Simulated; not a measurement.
**WCH2+ (octet): inputs that go wrong**

4 inputs are run for WCH2+ (octet) as typed; the log has to tell whether the result can be used and what must change.

Method: the settings change from run to run; program: unnamed code, Gaussian basis.

14 further runs of the same task are left out: 4 that didn't finish, 10 set aside as unsound or not needed. Runs told in other sessions of the task aren't counted.

**1. The system**

The geometry is a PBE0/def2-TZVP stationary point (not a proven minimum) of the parent state, kept for this charge and spin. No spin-orbit coupling is included. Elements past krypton take def2 core potentials.

4 atoms, charge 1, spin multiplicity 8.

Atoms are counted from 1 here; the program's logs count them from 0.

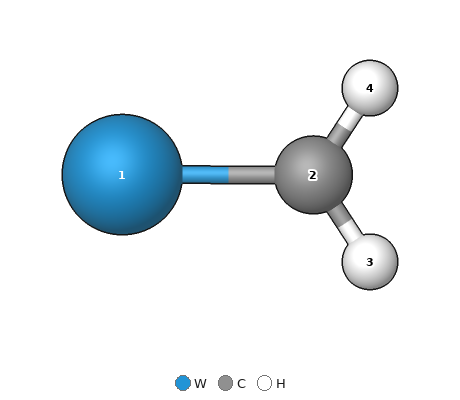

The structure; tungsten blue, carbon grey, hydrogen white; atoms are numbered from 1 in the order of the file.

**2. Input 1**

File in.yaml:

```yaml
crystal:
  periodic: [false, false, false]
  atoms:
    - {symbol: W, position_ang: [0.000000, 0.000000, 0.148696]}
    - {symbol: C, position_ang: [0.000000, 0.000000, -1.863310]}
    - {symbol: H, position_ang: [0.000000, -0.917554, -2.458762]}
    - {symbol: H, position_ang: [0.000000, 0.917554, -2.458762]}
basis:
  gaussian: {orbitals: def2-SVP}
total_charge: 1
magnetization: {spin_polarized: false, initial_magnetization: 7}
hamiltonian: {xc: pbe0}
correlation: {method: fic_mrcisd_q, electrons: outside_noble_gas, active_space: {window: {electrons: 9, orbitals: 9}}}
scf: {lower_state_search: full}
```

Command:

```sh
$ dft run in.yaml --threads 1 --pin off --events-out ev --progress --plain --max-ram 2393MiB
```

The program printed:

```text
Error: invalid value for `correlation.active_space`: it starts from restricted Hartree–Fock orbitals; set hamiltonian.xc: hf without magnetization.spin_polarized
```

It took 0.03 s on 1 thread of Intel Xeon at 2.60GHz, shared host.

Diagnosis: The run was refused. An active space is asked on a functional's orbitals. Cure: start from Hartree-Fock.

**3. Input 2**

File in.yaml:

```yaml
crystal:
  periodic: [false, false, false]
  atoms:
    - {symbol: W, position_ang: [0.000000, 0.000000, 0.148696]}
    - {symbol: C, position_ang: [0.000000, 0.000000, -1.863310]}
    - {symbol: H, position_ang: [0.000000, -0.917554, -2.458762]}
    - {symbol: H, position_ang: [0.000000, 0.917554, -2.458762]}
basis:
  gaussian: {orbitals: def2-SVP}
total_charge: 1
magnetization: {spin_polarized: false, initial_magnetization: 7}
hamiltonian: {xc: hf}
symmetry: c1
output: {orbitals: {seedname: orbitals}}
```

The command is unchanged.

The program printed:

```text
Error: YAML parse error: error: line 13 column 1: unknown field `symmetry`, expected one of crystal, accuracy, basis, kpoints, hamiltonian, magnetization, projection, total_charge, correlation, batch, efield, external_charges, scf, relax, neb, saddle, md, ramp, phonons, dielectric, real_time, elastic, magnetic_configurations, gw, evaluate, workflow, output, checkpoint, execution
  --> <input>:13:1
   |
11 | magnetization: {spin_polarized: false, initial_magnetization: 7}
12 | hamiltonian: {xc: hf}
13 | symmetry: c1
   | ^ unknown field `symmetry`, expected one of crystal, accuracy, basis, kpoints, hamiltonian, magnetization, projection, total_charge, correlation, batch, efield, external_charges, scf, relax, neb, saddle, md, ramp, phonons, dielectric, real_time, elastic, magnetic_configurations, gw, evaluate, workflow, output, checkpoint, execution
14 | output: {orbitals: {seedname: orbitals}}
   |
```

Run time: 0.03 s. Hardware: 1 thread of Intel Xeon at 2.60GHz, shared host.

What is wrong: The run was refused. The input holds a key that the program doesn't read here. Fix: remove it or spell it as the reference does.

**4. Input 3**

File in.yaml:

```yaml
crystal:
  periodic: [false, false, false]
  atoms:
    - {symbol: W, position_ang: [0.000000, 0.000000, 0.148696]}
    - {symbol: C, position_ang: [0.000000, 0.000000, -1.863310]}
    - {symbol: H, position_ang: [0.000000, -0.917554, -2.458762]}
    - {symbol: H, position_ang: [0.000000, 0.917554, -2.458762]}
basis:
  gaussian: {orbitals: def2-SVP}
total_charge: 1
magnetization: {spin_polarized: false, initial_magnetization: 7}
correlation: {active_space: {ras: {orbitals: [2, 7, 42], electrons: 8, max_holes: 2, max_particles: 2}, fixed_orbitals: true}}
output: {forces: true}
```

Launched as before.

The program printed:

```text
Functional definition: HF
  name "HF"
  cite "Fock, Z. Phys. 61, 126 (1930) doi:10.1007/BF01340294"
  parent pbe
  exchange = exact_x
  correlation = 0
571 factors; integrals over basis functions are off by at most 9.8e-4 eV
mean field evaluation 1: about -2854.2958 eV, gradient 1.7e1 eV
mean field evaluation 2: about -2854.3056 eV, gradient 1.7e1 eV
mean field evaluation 4: about -2855.6618 eV, gradient 2.6e0 eV
mean field evaluation 8: about -2855.7112 eV, gradient 1.2e-3 eV
mean field -2855.71119953 eV, -104.9454509121 hartree, gradient 4.2e-6 eV, S^2 15.750000; 0 other end points of the search recorded, 0 dependent functions left out
reference -2855.71119953 eV, -104.9454509121 hartree; 14, 7 occupied and 42, 49 virtual orbitals, 571 factors
Error: 8 electrons in 51 orbitals form no window around the highest filled level of the reference
```

Run time: 0.57 s. Hardware: 1 thread of Intel Xeon at 2.60GHz, shared host.

**Diagnosis.** The run stopped with an error. The electron count of the restricted space is wrong. To mend it, count the correlated electrons again.

(Continued in part 2 of 2.)
